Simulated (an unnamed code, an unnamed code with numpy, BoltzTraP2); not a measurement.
# Carriers in CaAlSiH, part 3 of 3

Aim: where do the bands of CaAlSiH have their extrema, how heavy are electrons and holes, and what Seebeck coefficient follows?

unnamed code; DFT LDA, scalar-relativistic, plane waves, PAW.

So far. Step 8 (Curvature at the band edges): The refined gap is 0.061 eV, 65 meV under the value on the ground-state mesh, which misses an extremum. Step 9 (Boltzmann transport at constant relaxation time): The thermal density-of-states mass of electrons, 1.1 mₑ, agrees with 1.0 mₑ from the curvature and the valley count.

**10. BoltzTraP2**

A public code on the same bands checks the own sums.

This step: DFT LDA, scalar-relativistic, plane waves, PAW; rigid bands, constant relaxation time (BoltzTraP2 26.3.1).

Command:

```bash
$ btp2 -vv -n 2 interpolate -m 5 -e -0.1 -E 0.1 boltztrap.boltztrap
$ btp2 -vv -n 2 integrate interpolation.bt2 300:801:250
```

Numbers of over 12 decimals in the logs are rounded to 6 here.

The program printed:

```text
[... loader messages cut ...]
INFO    │ successfully loaded a VASP calculation
INFO    │ Fermi energy: 0.281251
INFO    │ Number of independent second-order linear response tensors: 2
INFO    │ Nvalence (before BANDANA) = 18.0
INFO    │ BANDANA output
INFO    │ 6 0.088876 0.251008 True
INFO    │ 7 0.129669 0.251008 True
INFO    │ 8 0.188365 0.279707 True
INFO    │ 9 0.282849 0.362055 True
INFO    │ 10 0.315631 0.408931 True
INFO    │ 11 0.341778 0.423735 True
INFO    │ 12 0.347547 0.438754 True
INFO    │ 13 0.359598 0.449348 True
INFO    │ Nvalence (after BANDANA chops off low and high lying bands) = 6.0
INFO    │ there are 394 irreducible k points in the input
INFO    │ 1970 irreducible k points have been requested
INFO    │ 12 unique rotations
INFO    │ 23640 total k points in the sphere
INFO    │ 2108 irreducible k points have been generated
INFO    │ the interpolation took 0.419 s
INFO    │ about to save the results to <dir>
INFO    │ saving the results took 0.0773 s
INFO    │ successfully loaded a BT2 calculation
INFO    │ Fermi energy: 0.281251
INFO    │ sucessfully loaded interpolation.bt2
INFO    │ rebuilding the bands took 0.367 s
INFO    │ computing the DOS took 0.223 s
INFO    │ smoothing the DOS took 0.000557 s
INFO    │ Temperatures: [300. 550. 800.]
INFO    │ Fermi level from DFT: 0.281251
INFO    │ Refined Fermi level: 0.280701
INFO    │ Intrinsic chemical potential for each T: [0.2796214  0.27853711 0.27746879]
INFO    │ Chemical potentials: [0.11256748 0.11304243 0.11351739 0.11399234 0.1144673  0.11494225
INFO    │  ...
INFO    │ computing the FD moments took 0.167 s
INFO    │ trace output file: interpolation.trace
INFO    │ conductivity/seebeck output file: interpolation.condtens
INFO    │ Hall coefficient output file: interpolation.halltens
INFO    │ JSON output file: interpolation.btj
```

The job ended after 4.4 s (2 threads of Arm Neoverse V2, shared host; peak memory 0.47 GiB).

Resolved: 1.6 or more steps of the interpolation mesh to the thermal or Fermi wavevector, and some 400 points in the thermal shell; interpolated between the rows of .condtens and .halltens to the stated doping; y agrees with x. Transport, by row:

```tsv
T (K)	doping (cm^-3, + holes)	mu - E_VBM (eV)	S x (uV/K)	S z (uV/K)	sigma/tau x (1/(Ω m s))	sigma/tau z (1/(Ω m s))	kappa_e/tau x (W/(m K s))	kappa_e/tau z (W/(m K s))	R_H xyz, B along z (cm³/C)	resolved by the mesh
300	-1.00e21	0.3016	-32.7	-46.9	9.50e19	2.08e19	7.05e14	1.59e14	-0.00419	no
300	-3.00e20	0.1829	-104.4	-67.7	3.21e19	8.76e18	2.34e14	5.87e13	-0.0145	no
300	-1.00e20	0.1194	-132.6	-123.2	1.28e19	3.93e18	8.65e13	2.18e13	-0.0386	no
300	-3.00e19	0.072	-223.1	-204.6	4.13e18	1.33e18	2.52e13	8.56e12	-0.118	no
300	-1.00e19	0.0391	-284.2	-242.4	1.47e18	5.15e17	1.75e13	7.45e12	-0.295	no
300	-1.00e18	0.0054	-162.2	-80.9	6.65e17	2.76e17	2.46e13	1.01e13	0.0195	no
300	1.00e18	-0.0087	-47	26.3	6.28e17	2.87e17	2.42e13	9.31e12	0.477	no
300	1.00e19	-0.059	121.2	116.6	1.23e18	6.78e17	1.47e13	6.01e12	0.576	no
300	3.00e19	-0.1234	74.2	72.3	3.42e18	1.63e18	2.09e13	1.10e13	0.195	no
300	1.00e20	-0.2429	37.6	32.8	9.60e18	4.34e18	5.85e13	3.06e13	0.0574	no
300	3.00e20	-0.4133	26.3	48.7	2.01e19	9.87e18	1.76e14	7.23e13	0.0201	no
300	1.00e21	-0.6859	14.2	30.9	5.17e19	2.83e19	3.89e14	2.23e14	0.00518	yes
550	-1.00e21	0.295	-75.5	-91.8	9.50e19	2.19e19	1.14e15	3.22e14	-0.00401	no
550	-3.00e20	0.1637	-148.5	-129.6	3.24e19	8.07e18	3.58e14	1.05e14	-0.0135	no
550	-1.00e20	0.0865	-213.2	-185.2	1.18e19	3.29e18	1.59e14	4.92e13	-0.0379	no
550	-3.00e19	0.025	-243.1	-184.7	4.54e18	1.41e18	1.30e14	4.93e13	-0.0758	no
550	-1.00e19	-0.0085	-188.5	-102	2.98e18	1.06e18	1.51e14	5.57e13	-0.044	no
550	-1.00e18	-0.0295	-117.1	-29.4	2.59e18	1.01e18	1.57e14	5.48e13	0.0225	no
550	1.00e18	-0.0345	-97.9	-12.7	2.54e18	1.02e18	1.57e14	5.39e13	0.0418	no
550	1.00e19	-0.0588	-8.3	52.8	2.56e18	1.13e18	1.44e14	4.75e13	0.123	no
550	3.00e19	-0.1101	87.5	103.3	3.54e18	1.68e18	1.03e14	3.72e13	0.153	no
550	1.00e20	-0.2309	84.3	83.1	8.81e18	4.17e18	1.18e14	5.56e13	0.0601	no
550	3.00e20	-0.404	54.7	60.2	2.12e19	9.98e18	2.82e14	1.39e14	0.0197	yes
550	1.00e21	-0.6778	36.3	52.9	5.18e19	2.93e19	7.21e14	4.40e14	0.00539	yes
800	-1.00e21	0.2815	-106.5	-133.4	9.22e19	2.32e19	1.49e15	5.00e14	-0.00398	no
800	-3.00e20	0.1354	-183	-179.5	3.12e19	7.85e18	5.24e14	1.87e14	-0.013	no
800	-1.00e20	0.0442	-230.1	-195.3	1.23e19	3.40e18	3.65e14	1.44e14	-0.0296	yes
800	-3.00e19	-0.0195	-193.7	-115.5	6.79e18	2.19e18	4.24e14	1.63e14	-0.026	no
800	-1.00e19	-0.0449	-145.9	-58	5.82e18	2.05e18	4.49e14	1.63e14	-0.00562	no
800	-1.00e18	-0.0594	-112.2	-24.6	5.51e18	2.04e18	4.54e14	1.60e14	0.00679	no
800	1.00e18	-0.0624	-104.9	-17.7	5.46e18	2.04e18	4.55e14	1.59e14	0.00998	no
800	1.00e19	-0.0766	-69.6	12.2	5.33e18	2.08e18	4.49e14	1.53e14	0.0255	no
800	3.00e19	-0.1099	5.6	65	5.50e18	2.34e18	4.09e14	1.35e14	0.0543	no
800	1.00e20	-0.214	96.3	107.5	8.92e18	4.18e18	2.80e14	1.12e14	0.0533	no
800	3.00e20	-0.3891	79.3	88.9	2.08e19	9.97e18	4.08e14	2.18e14	0.0198	yes
800	1.00e21	-0.6625	57.4	84.9	5.12e19	2.99e19	1.07e15	7.46e14	0.00564	yes
```

Where its mesh resolves the carriers it lies within 2 µV/K of the own sums, in the mean over directions.

**11. Transport again, with the gap or the interpolation changed**

Another number of star functions tests whether the interpolation has settled.

This step: DFT LDA, scalar-relativistic, plane waves, PAW (unnamed code with numpy post-processing).

This step gave:

```
hole density-of-states mass at 300 K     : 0.243 m_e, all valleys
electron density-of-states mass at 300 K : 1.07 m_e, all valleys; rough where light
```

Mean of the diagonal. The Seebeck coefficient by n-type doping:

```tsv
n-type doping (cm^-3)	300 K (μV/K)	600 K (μV/K)	900 K (μV/K)
1.0e17	-	-79.7	-79.8
1.0e18	-	-86.4	-82.2
3.0e18	-	-101	-87.7
1.0e19	-265	-145	-106
3.0e19	-218	-213	-150
1.0e20	-	-212	-213
3.0e20	-	-150	-193
1.0e21	-43.6	-89	-127
```

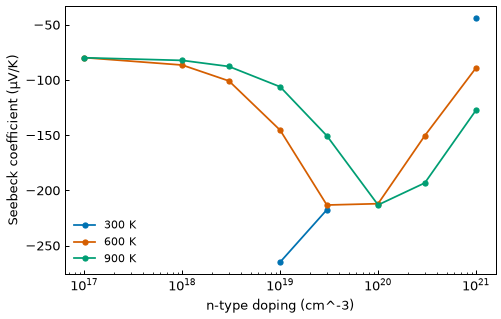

Seebeck coefficient against n-type doping.

Mean of the diagonal. Seebeck coefficient against p-type doping:

```tsv
p-type doping (cm^-3)	300 K (μV/K)	600 K (μV/K)	900 K (μV/K)
1.0e17	-	-78.3	-79.2
1.0e18	-	-71.5	-76.7
3.0e18	-	-56.4	-71.1
1.0e19	-	-	-51.4
3.0e19	-	82.3	3
1.0e20	47.1	89.9	94.3
3.0e20	31.3	62	92.4
1.0e21	21.5	46.8	77
```

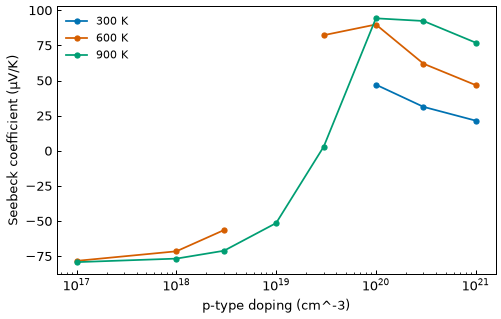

Seebeck coefficient against p-type doping.

The hot, lightly doped rows show conduction by both carriers. Its onset is set by the gap, which a semilocal level does not get right.

Settings: bands on 18×18×12 points, 923 star functions (2 a point), sums on 70×70×55; no shift of the gap.

For p-type 1e18 cm⁻³ at 900 K the Seebeck coefficient goes from -77 to -77 µV/K.

**12. Another input tried, k-mesh 12×12×8**

In this try the input is made faulty on purpose, to show what that does.

An input tried on the way.

This step: DFT LDA, scalar-relativistic, plane waves, PAW (unnamed code).

The input, input.yaml:

```yaml
crystal:
  lattice:
    - [4.0897216077, 0.0, 0.0]
    - [-2.0448608039, 3.5418028067, 0.0]
    - [0.0, 0.0, 4.4577350886]
  atoms:
    - { symbol: Ca, position: [0.0, 0.0, 1.0070628392] }
    - { symbol: Al, position: [0.6666666667, 0.3333333333, 0.4641562028] }
    - { symbol: Si, position: [0.3333333333, 0.6666666667, 0.5659085718] }
    - { symbol: H, position: [0.6666666667, 0.3333333333, 0.0695723862] }
kpoints:
  mp_grid: { grid: [12, 12, 8] }
hamiltonian:
  xc: lda
scf:
  occupations: { method: gaussian, width: 0.01 }
output:
  forces: true
  stress: true
  eigenvalues: true
  eigenstates: { kpoints: [[0, 0, 0]], nscf_kmesh: { grid: [4, 4, 4] } }
```

Command:

```bash
$ dft run input.yaml --threads 2 --pin off --max-ram 5120MiB --backend cpu --events-out ev --progress --plain --runs-dir out
```

The program printed:

```text
Error: inconsistent input (output.eigenstates.nscf_kmesh, output.eigenstates.kpoints): are both given — the table is made on a mesh or at listed k-points; remove one
```

The job ended after 0.1 s (2 threads; peak memory 0.081 GiB).

The program refused the input before any cycle.

The program's message: “Error: inconsistent input (output.eigenstates.nscf_kmesh, output.eigenstates.kpoints): are both given — the table is made on a mesh or at listed k-points; remove one”

The fault put into the input: a mesh and a list of points at once; the table takes one of them.

**13. Another input tried, k-mesh 12×12×8 (run 2)**

In this try the input is made faulty on purpose, to show what that does.

input.yaml, as its differences from that of step 12:

```diff
@@ -20,2 +20,2 @@
   eigenvalues: true
-  eigenstates: { kpoints: [[0, 0, 0]], nscf_kmesh: { grid: [4, 4, 4] } }
+  boltztrap: { nscf_kmesh: [0, 12, 12] }
```

The program printed:

```text
Error: YAML parse error: error: line 21 column 29: invalid value: integer `0`, expected a nonzero u8
  --> <input>:21:29
   |
19 |   stress: true
20 |   eigenvalues: true
21 |   boltztrap: { nscf_kmesh: [0, 12, 12] }
   |                             ^ invalid value: integer `0`, expected a nonzero u8
```

The job ended after 0.02 s (2 threads; peak memory 0.022 GiB).

The input was rejected at the start.

The program's message: “Error: YAML parse error: error: line 21 column 29: invalid value: integer `0`, expected a nonzero u8
  --> <input>:21:29
   |
19 |   stress: true
20 |   eigenvalues: true
21 |   boltztrap: { nscf_kmes …”

The fault put into the input: a mesh division of zero.

**14. Results**

* gap: 0.061 eV, indirect
* valence-band maximum: A
* conduction-band minimum: k = (0, 0.46, 0.2)
* electron masses (mₑ): 0.122, 0.438, 0.527
* electron valleys: 6
* hole masses (mₑ): 0.18, 0.18, 0.359
* Seebeck coefficient at 300 K, n-type 1e19 cm⁻³ (x, y, z): -278, -278, -244 µV/K

**Reading.** CaAlSiH has an indirect gap of 0.06 eV at this level, from A to k = (0, 0.46, 0.2), with conductivity masses of 0.24 mₑ (from the curvature) for electrons and 0.22 mₑ for holes. The conduction valley is strongly anisotropic: its heaviest mass is 4.3 times its lightest. A second conduction valley lies only 0.112 eV higher and fills at high doping or temperature. At 1e20 cm⁻³ and 300 K the power factor over τ is larger for electrons, by a factor of 12; equal relaxation times are assumed, which favours heavy bands. At low doping and high temperature, carriers excited across this gap cut the Seebeck coefficient and raise the Lorenz number. BoltzTraP2 and the finer own interpolation differ by 2 µV/K in the median over 1 shared points, 2 at most. Semilocal functionals usually give gaps that are too small, and light masses that are too light along with them.

[Launcher and loader lines and one remark on files are left out of these logs.]

[Logs are printed without paths, hosts, clocks, repeated set-up lines and the standing remarks that a program may print on its own settings, such as how far it seeks lower states.]

[Hosts, paths, dates, database ids (printed as entryN), source tags and the programs' standing remarks are cut or masked in the printed files.]
